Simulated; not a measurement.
# TiO₂: density of states around the gap, and what it means for S

TiO₂, cubic, space group Pa3̄ (No. 205), with a = 4.846 Å. The bands were computed in Quantum ESPRESSO with PBEsol on 10 × 10 × 10 k-points. The Boltzmann equation is solved for rigid bands with a constant relaxation time τ.

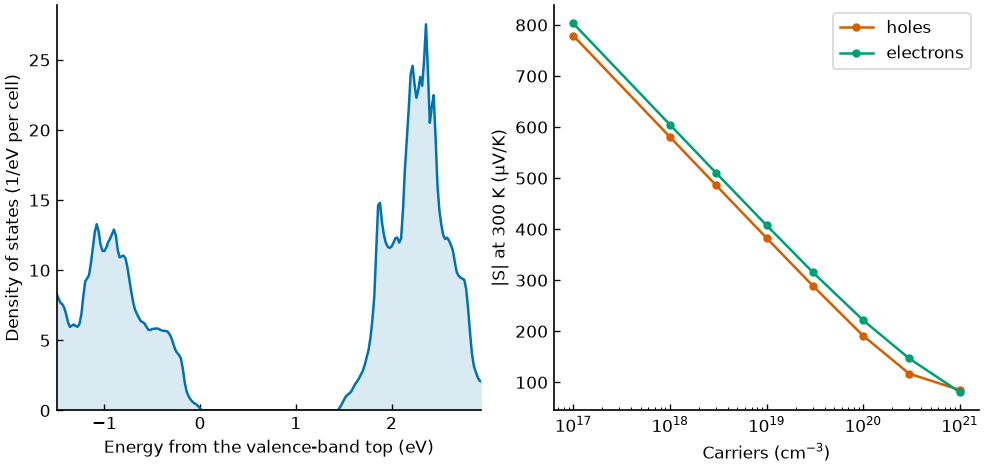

The computed gap is 1.45 eV; gaps from PBEsol are as a rule too small. Within 0.3 eV of the edges of the gap the cell has 0.67 states below and 0.52 above, both spins counted. At 10²⁰ cm⁻³ |S| is 191 µV/K for holes and 222 µV/K for electrons. This is not the usual form of TiO₂, which has the space group P4₂/mnm.

Measured cost of this study's runs, whether or not they are used above (Quantum ESPRESSO's pw.x, PBEsol, TiO2, 12 atoms, cutoff 45 Ry), all on 4 MPI ranks of Arm Neoverse V1, shared host:

| run | k-mesh | dense mesh | runs | wall time |
| --- | --- | --- | --- | --- |
| SCF | 4×4×4 | – | 1 | 30 s |
| cell relaxation | 6×6×6 | – | 1 | 4.3 min |
| SCF | 6×6×6 | – | 1 | 92 s |
| states at fixed density | 10×10×10 | 10×10×10 | 1 | 64 s |
| bands at fixed density | – | – | 2 | 52 s to 2.2 min each |

Each time is that of one step. Some steps read the files of earlier runs, which need not all be listed here.

[This study's Quantum ESPRESSO runs used version 7.5.]
